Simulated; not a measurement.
# TiAl3(110) (I4/mmm bulk, the cell from a database of computed structures, not from a measurement, 6 atomic planes (those closer than 0.6 Å count as one), 7 Å, AlTi-terminated) with one Re in place of Ti per surface cell (the only one of its kind in that plane of the cell): simulated STM

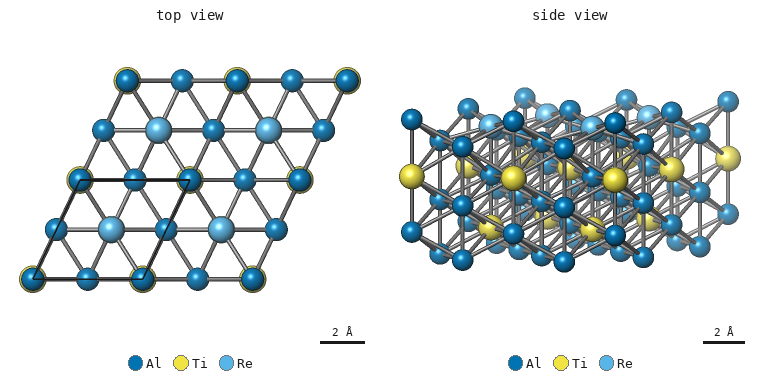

The relaxed structure from above and from the side.

Method: DFT PBE, scalar-relativistic, plane waves, PAW. Cutoff 420 eV, 11 × 11 k-points, Gaussian smearing 0.1 eV, dipole correction. The slab is a cut without reconstruction beyond its cell, at the source's lattice constants, with its lower half held fixed and the rest relaxed. The defects repeat every 5.1 Å and interact, so states at the Fermi level and the work function belong to this dense array. No spin polarisation; a magnetic state wasn't tried and may lie lower. Spin–orbit coupling is left out; with Re it can shift levels and gaps. The run warns that the functional's potential is rough in the thin density of the vacuum, where the tip is; weak contrasts and barriers may feel it.

Images follow the Tersoff–Hamann model: the current is the local density of the sample's states between the Fermi level and the bias, at the tip's centre. Bias windows are sharp sums over the levels of the k mesh.

```
CELL_PARAMETERS angstrom
5.06249 0.00000 0.00000
2.17669 4.57065 0.00000
0.00000 0.00000 23.75678
ATOMIC_POSITIONS crystal
Al 0.50000 0.00000 0.35779
Al 0.00000 0.50000 0.35779
Ti 0.50000 0.50000 0.41468
Al 0.00000 0.00000 0.41468
Al 0.00000 0.50000 0.47156
Al 0.50000 0.00000 0.47156
Ti 0.00000 0.00000 0.53083
Al 0.50000 0.50000 0.52468
Al 0.50000 0.00000 0.59492
Al 0.00000 0.50000 0.59492
Re 0.50000 0.50000 0.62648
Al 0.00000 0.00000 0.65008
```

The last single point took 20 s on 2 threads of AMD EPYC 9R45 96-Core Processor (Zen 5), on a shared host, peak memory 1.1 GiB.

### 1. One image

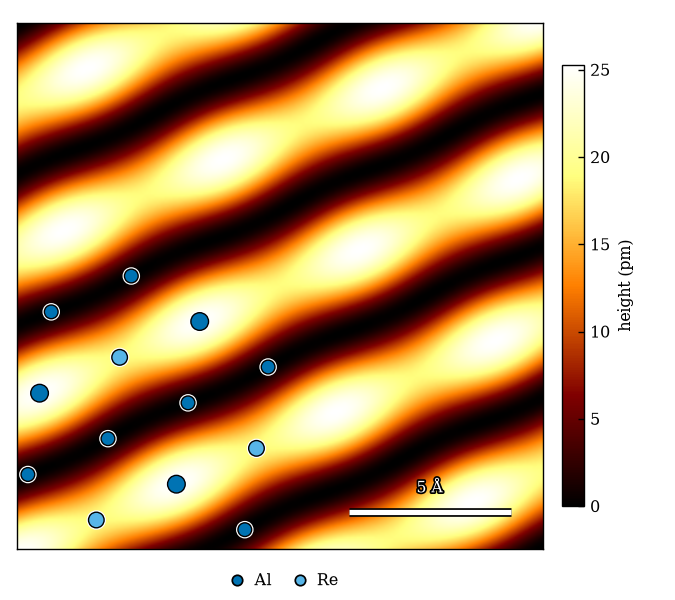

Constant-current image at a set point of 6.4 × 10⁻⁶ e/Å³ of this surface, sample bias −0.50 V. The atoms seen from above are drawn over one corner (deeper ones smaller).

Question: Assign the bright and dark features to the surface structure.

Answer: The brightest spots lie over the top Al atoms; the darkest points are over the Al atoms 1.3 Å below the top plane. The corrugation is 25 pm at a mean tip height of 4.5 Å.

### 2. Approach curves

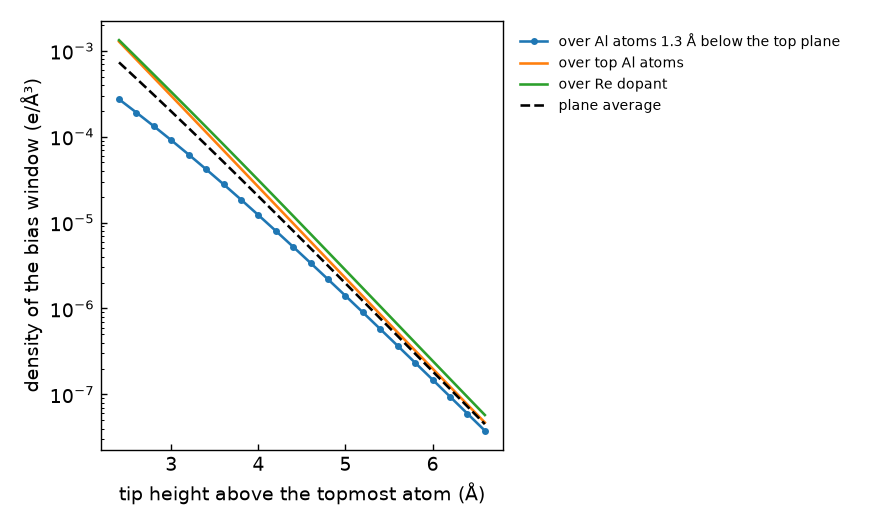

Approach curves over this surface at a sample bias of +0.50 V.

Question: How fast does the current decay, and what apparent barrier height does that imply?

Answer: Near 4 Å the plane average falls as exp(−2.31 z/Å), a factor of 10 per ångström, which gives an apparent barrier of 5.1 eV (0.952 eV Å² times the slope squared). The vacuum level lies 4.70 eV above zero bias. The upper edge of the window lies 4.20 eV under it. The apparent barrier is above 4.20 eV. At 4 Å the 0.25 eV of states nearest the upper edge carry 46 % of the density. The value exceeds even the 4.70 eV between the vacuum level and the deepest states of the window, so their depth alone doesn't explain it. States away from the zone centre decay faster, since their momentum along the surface adds to the barrier, and that may account for the rest.

### 3. Barrier map

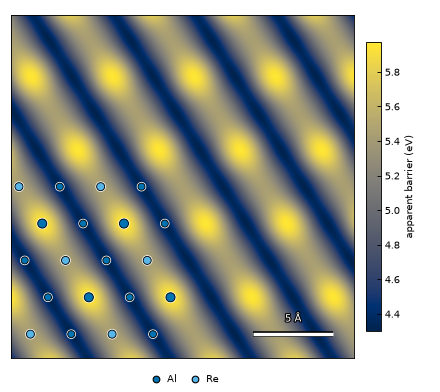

Map of the apparent barrier height, 0.952 eV Å² × (d ln I/dz)², 3.8 Å above this surface at −0.25 V; lighter colours are higher.

Question: Where is the apparent barrier highest and lowest, and over what range?

Answer: It is highest, 6.0 eV, over the top Al atoms, and lowest, 4.3 eV, over the Al atoms 1.3 Å below the top plane. The vacuum level lies 4.70 eV above zero bias.

### 4. Bias series

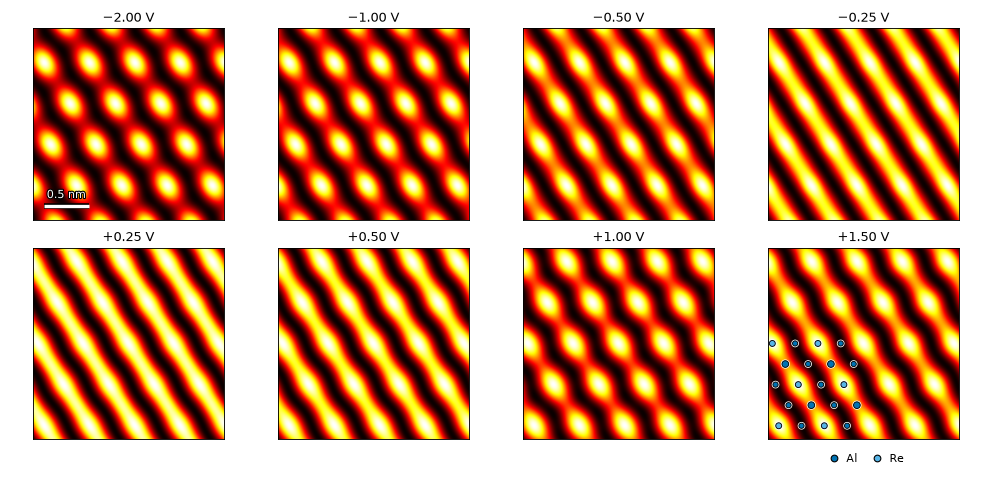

Constant-height images of this surface at 8 sample biases, each on its own colour scale; the last has the atoms seen from above drawn over one corner (deeper ones smaller).

Question: How do the images change with bias?

Answer:
```csv
bias,height (Å),bright/dark,brightest over
−2.00 V,3.5,2.8,top Al atoms
−1.00 V,3.5,2.8,top Al atoms
−0.50 V,3.5,2.5,top Al atoms
−0.25 V,3.5,3.2,top Al atoms
+0.25 V,3.5,2.8,Re dopant and top Al atoms
+0.50 V,3.5,3,Re dopant
+1.00 V,3.5,3.6,Re dopant
+1.50 V,3.5,3.2,Re dopant
```

The slab has states at the Fermi level, so this model gives a current down to small biases. Its work function (top face) is 4.70 eV.
